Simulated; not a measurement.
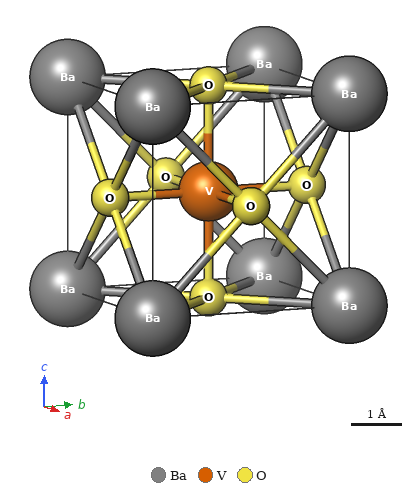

*The input geometry (ball-and-stick view of the cell of the calculation, seen slightly off an axis).*

Single-point calculation of BaVO3

The run: single-point calculation of BaVO3 (5 atoms in the cell). Method and program: DFT PBE+U, scalar-relativistic, plane waves, PAW, Ueff = 3.25 eV on V d, no spin polarisation.

The structure derives from a Materials Project entry. It belongs to a series of runs on one base structure; here: volume nm: 1.3 V/V0.

Output
```
Ba: projections on atomic orbitals take those of the free atom [Kr 4d10] 5s2 5p6 6s2, of charge +0.00 (hamiltonian.pseudopotentials.projection_atoms); the dataset's partial waves leave at most 9.7e-6 of an orbital's norm unspanned inside its sphere
V: projections on atomic orbitals take those of the free atom [Ne] 3s2 3p6 3d3 4s2, of charge +0.00 (hamiltonian.pseudopotentials.projection_atoms); the dataset's partial waves leave at most 5.8e-7 of an orbital's norm unspanned inside its sphere
O: projections on atomic orbitals take those of the free atom [He] 2s2 2p4, of charge +0.00 (hamiltonian.pseudopotentials.projection_atoms); the dataset's partial waves leave at most 1.9e-8 of an orbital's norm unspanned inside its sphere
Engine: dft, aarch64-unknown-linux-gnu
Pseudopotentials: kind: paw
Pseudopotential: Ba, paw, valence charge 10, recommended cutoff 420 eV (normal), Ba.paw
Pseudopotential: V, paw, valence charge 13, recommended cutoff 420 eV (normal), V.paw
Pseudopotential: O, paw, valence charge 6, recommended cutoff 420 eV (normal), O.paw
Functional definition: PBE
  parameter kappa = 0.804
  parameter beta = 0.06672455060314922
  exchange = pbe_x(kappa = kappa, mu = beta*pi^2/3)
  correlation = pbe_c(beta = beta)
Crystal: 5 atoms, lattice volume = 82.112 Å³
Basis set: ecut = 420 eV, 1575 PW (Γ), exchange–correlation on 60×60×60 points (8 copies of the dense FFT grid, shifted against one another)
Bands: 26, of which v1, the nominal top of the filled ones, is band 21 counted from 1 (20 counted from 0)
Symmetry: 48 space group operations
Space group: Pm-3m (ITA 221), of the structure as read, at distance tolerance 4.3e-5 Å
k-points: 56 of 1000
Non-local potential: Ba, projectors of the file, l = 0: 3, l = 1: 2, l = 2: 2, l = 3: 2
Non-local potential: V, projectors of the file, l = 0: 3, l = 1: 2, l = 2: 3, l = 3: 1
Non-local potential: O, projectors of the file, l = 0: 2, l = 1: 2, l = 2: 1
PAW form: soft (Blöchl's): semilocal exchange-correlation on the pseudo side does not see the compensation charge
PAW one-centre angular grid: Ba, 194 points (default); XC on 64 Gauss nodes
PAW one-centre angular grid: V, 590 points (default); XC on 64 Gauss nodes
PAW one-centre angular grid: O, 110 points (default); XC on 64 Gauss nodes
Initial density: superposition of atomic densities (chi_scale 0.1, normalization cell, long waves kept (reshape's long-wave potential 0.00 eV rms))
Initial wavefunctions: pseudopotential atomic-orbital guess
Functional: x = pbe(κ = 0.804, μ = 0.2195149727645171), c = pbe(β = 0.06672455060314922)
SCF iter   1: F=—  HF=-10565.261986 eV  |F-HF|=—  |Δ(HF+E_count)|=         —  Δρ=6.16e-2  dr2=3.45e0  ethr=3.10e-3  ⟨swp⟩=7.1  Hψ=6945  notcnv=0
preconditioner: auto → Kerker (q_TF=auto, 2.430 Å⁻¹)  [metal: Δε(μ)=0.019 eV  Ē_g=9.621 eV  σ=0.100 eV  W_gap=0.11  n_scr=18 (ndim 8)  ℏωp=22.8 eV  f_vac=0.000  D(μ)=3.90/eV (n_scr^D=32)]
SCF iter   2: F=—  HF=-10564.655625 eV  |F-HF|=—  |Δ(HF+E_count)|=   6.06e-1  Δρ=2.25e-2  dr2=8.45e-1  ethr=3.10e-3  ⟨swp⟩=2.5  Hψ=2751  notcnv=0  defer=29
SCF iter   3: F=—  HF=-10564.548282 eV  |F-HF|=—  |Δ(HF+E_count)|=   1.07e-1  Δρ=1.91e-2  dr2=3.68e-1  ethr=2.06e-3  ⟨swp⟩=2.9  Hψ=2241  notcnv=0  defer=29
SCF iter   4: F=—  HF=-10564.551132 eV  |F-HF|=—  |Δ(HF+E_count)|=   2.85e-3  Δρ=2.28e-2  dr2=5.80e-1  ethr=8.96e-4  ⟨swp⟩=2.7  Hψ=3055  notcnv=0  defer=29
SCF iter   5: F=—  HF=-10564.477713 eV  |F-HF|=—  |Δ(HF+E_count)|=   7.34e-2  Δρ=3.62e-3  dr2=1.34e-2  ethr=8.96e-4  ⟨swp⟩=2.2  Hψ=1993  notcnv=0  defer=23
SCF iter   6: F=—  HF=-10564.477811 eV  |F-HF|=—  |Δ(HF+E_count)|=   9.87e-5  Δρ=7.47e-4  dr2=6.01e-4  ethr=3.27e-5  ⟨swp⟩=2.0  Hψ=2496  notcnv=0  defer=23
SCF iter   7: F=—  HF=-10564.477973 eV  |F-HF|=—  |Δ(HF+E_count)|=   1.61e-4  Δρ=5.66e-4  dr2=3.42e-4  ethr=1.47e-6  ⟨swp⟩=2.0  Hψ=2504  notcnv=0  defer=23
SCF iter   8: F=—  HF=-10564.477949 eV  |F-HF|=—  |Δ(HF+E_count)|=   2.33e-5  Δρ=4.20e-5  dr2=2.03e-6  ethr=8.33e-7  ⟨swp⟩=1.2  Hψ=1456  notcnv=0  defer=23
SCF iter   9: F=—  HF=-10564.477951 eV  |F-HF|=—  |Δ(HF+E_count)|=   1.46e-6  Δρ=4.04e-5  dr2=1.44e-6  ethr=4.96e-9  ⟨swp⟩=2.2  Hψ=2304  notcnv=0  defer=23
SCF iter  10: F=—  HF=-10564.477951 eV  |F-HF|=—  |Δ(HF+E_count)|=   2.49e-7  Δρ=2.26e-5  dr2=5.90e-7  ethr=3.51e-9  ⟨swp⟩=2.7  Hψ=2485  notcnv=0  defer=23
SCF iter  11: F=-10564.477951 eV  HF=-10564.477951 eV  |F-HF|=3.08e-8  |Δ(HF+E_count)|=   2.76e-8  Δρ=6.55e-6  dr2=4.16e-8  ethr=2.44e-10  ⟨swp⟩=7.8  Hψ=7046  notcnv=0
SCF 1 converged in 11 iterations: F = -10564.477951 eV  dr2 = 4.16e-8
  greatest PAW one-centre occupation: 1.000 electrons in one spin orbital (limit 2), on the V atom at site 1 (counted from 0), in its partial waves of l = 0
```

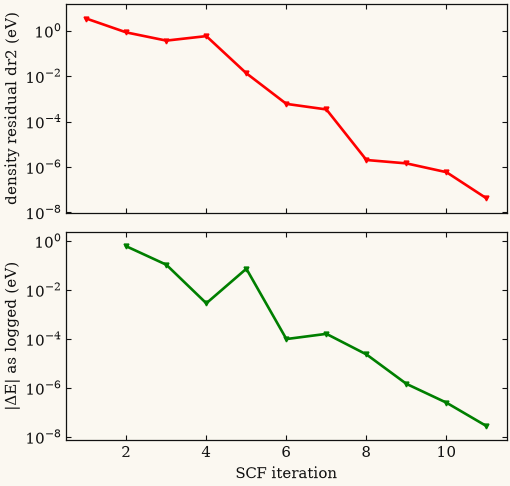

*Convergence of the self-consistent field: density residual dr2 and size of the energy change against the SCF iteration.*

The residual falls almost steadily, with no more than small rises.

```
SCF converged after 11 iterations
Free energy (F): -10564.477951 eV
Harris-Foulkes:  -10564.477951 eV  (|F-HF|=3.08e-8)
Internal energy: -10564.458748 eV  (E = F + TS)
E sigma→0 (E₀):  -10564.468349 eV
Entropy (-TS):   -0.019203 eV (-3.841 meV/atom)
Fermi energy:    8.212392 eV
--- Per-component energies (eV) ---
  E_band       = -314.273420
  E_kinetic    = 1006.517484
  E_local      = -2746.419002  (includes V_loc(G=0)·N_el)
  E_nonlocal   = 149.288983
  E_hartree    = 1090.638806
  E_xc         = -515.168317
  E_vxc        = -576.822764  (∫ρ·V_xc dr)
  E_hubbard    = 3.523797  (on-site DFT+U / exact-exchange correction)
  E_vhub       = 1.775825  (the Hubbard potential's part of the band-sum identity)
  E_paw        = -6805.419095  (= ΣΔE_a)
  E_vpaw       = -329.900661  (= ΣTr[D̂ρ^β])
  E_aug_tail   = 0.007258  (compensation charges beyond the density's cutoff)
  E_ewald      = -2747.428661
  E_smearing   = -0.019203  (= −TS)
  E_closure    = 0.000000  (closes the sum)
  Σ components = -10564.477951   (vs F -10564.477951, Δ=0.00e0)
--- Forces (eV/Å), atoms counted from 1 ---
  atom   1  Ba    -0.00000000     0.00000000     0.00000000
  atom   2  V      0.00000000    -0.00000000    -0.00000000
  atom   3  O      0.00000000    -0.00000000     0.00000000
  atom   4  O      0.00000000     0.00000000     0.00000000
  atom   5  O      0.00000000     0.00000000     0.00000000
  max |Σ_I F_I| component: 1.49e-28 eV/Å
--- Stress (GPa, compression-positive) ---
      -25.187729       0.000000      -0.000000
        0.000000     -25.187729       0.000000
        0.000000       0.000000     -25.187729
  P = ⅓ Tr σ = -25.1877 GPa (-251.877 kbar)
--- Band table (eV; the first three rows and the last of 56) ---
  k-point 0: bands = ["-58.1703", "-31.8756", "-31.8756", "-31.8756", "-18.3687", "-9.2412", "-8.5542", "-8.5542", "-3.4692", "-3.4692", "-3.4692", "4.6905", "4.6905", "4.6905", "6.2997", "6.2997", "6.2997", "6.7846", "6.7846", "6.7846", "7.7077", "7.7077", "7.7077", "8.9386", "8.9386", "11.9429"]
  k-point 1: bands = ["-58.1703", "-31.8761", "-31.8756", "-31.8756", "-18.3659", "-9.2335", "-8.5648", "-8.5529", "-3.4629", "-3.4629", "-3.4581", "4.5905", "4.6873", "4.6873", "6.2025", "6.2025", "6.2458", "6.5757", "6.7194", "6.7194", "7.7114", "7.8562", "7.8562", "8.9391", "9.1451", "12.0665"]
  k-point 2: bands = ["-58.1702", "-31.8772", "-31.8755", "-31.8755", "-18.3585", "-9.2152", "-8.5904", "-8.5497", "-3.4464", "-3.4464", "-3.4294", "4.3398", "4.6781", "4.6781", "5.9796", "5.9796", "6.1147", "6.1624", "6.6088", "6.6088", "7.7210", "8.1578", "8.1578", "8.9406", "9.5488", "12.3936"]
  k-point 55: bands = ["-58.1701", "-31.8798", "-31.8798", "-31.8798", "-18.2941", "-8.6444", "-8.6444", "-8.6444", "-3.7553", "-3.7553", "-3.7553", "2.9104", "4.0994", "4.0994", "4.8248", "4.8248", "4.8248", "7.0485", "7.0485", "7.0485", "9.0544", "9.0544", "9.0544", "11.6354", "11.6354", "12.8454"]
Occupation matrices written to [file]
```

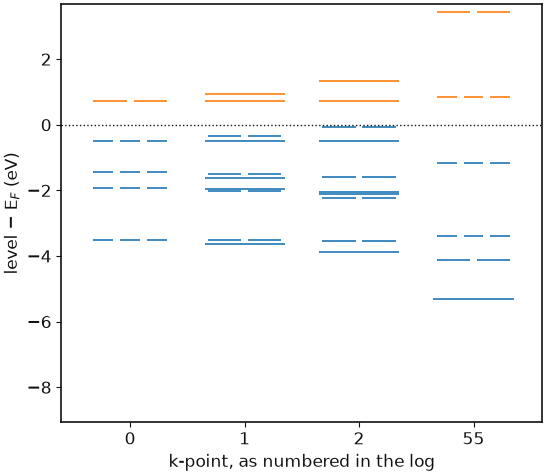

*Kohn–Sham levels near the Fermi level (dotted) at the few k-points that the log prints; levels within 0.02 eV of each other stand side by side.*

The system is metallic on the full mesh.

This output came from the following input.

Input
```yaml
crystal:
  lattice:
    - [4.3464557859, 0.0, 0.0]
    - [0.0, 4.3464557859, 0.0]
    - [0.0, 0.0, 4.3464557859]
  atoms:
    - { symbol: Ba, position: [0.0, 0.0, 0.0] }
    - { symbol: V, position: [0.5, 0.5, 0.5] }
    - { symbol: O, position: [0.5, 0.0, 0.5] }
    - { symbol: O, position: [0.0, 0.5, 0.5] }
    - { symbol: O, position: [0.5, 0.5, 0.0] }
basis:
  ecutwfc: 420
kpoints:
  mp_grid: { grid: [10, 10, 10] }
hamiltonian:
  xc: pbe
  hubbard: { sites: [{ species: V, l: d, u_eff: 3.25 }] }
scf:
  occupations: { method: gaussian, width: 0.1 }
output:
  forces: true
  stress: true
  eigenvalues: true
```

Launch command:
```bash
dft run input.yaml --threads 1 --pin off --max-ram 2560MiB --backend cpu --events-out ev --progress --plain --runs-dir out
```

Results in brief

```tsv
quantity	value
outcome	converged
space group (tolerance 0.01 Å)	Pm-3m (221)
electrons treated	41
free energy	−10564.4780 eV
Fermi energy	8.212 eV
gap on the k-point mesh	none (metallic)
pressure	−25.19 GPa
largest force (length of the vector)	under 0.001 eV/Å
hardware	1 thread of Arm Neoverse V2, 24 GiB of memory available, shared host
wall time	9.5 s
peak memory	0.47 GiB
```

Remarks

The run has no spin polarisation, so a magnetic state may lie lower. The cell is under a tension of 25 GPa at this level, so it is not at its equilibrium volume.
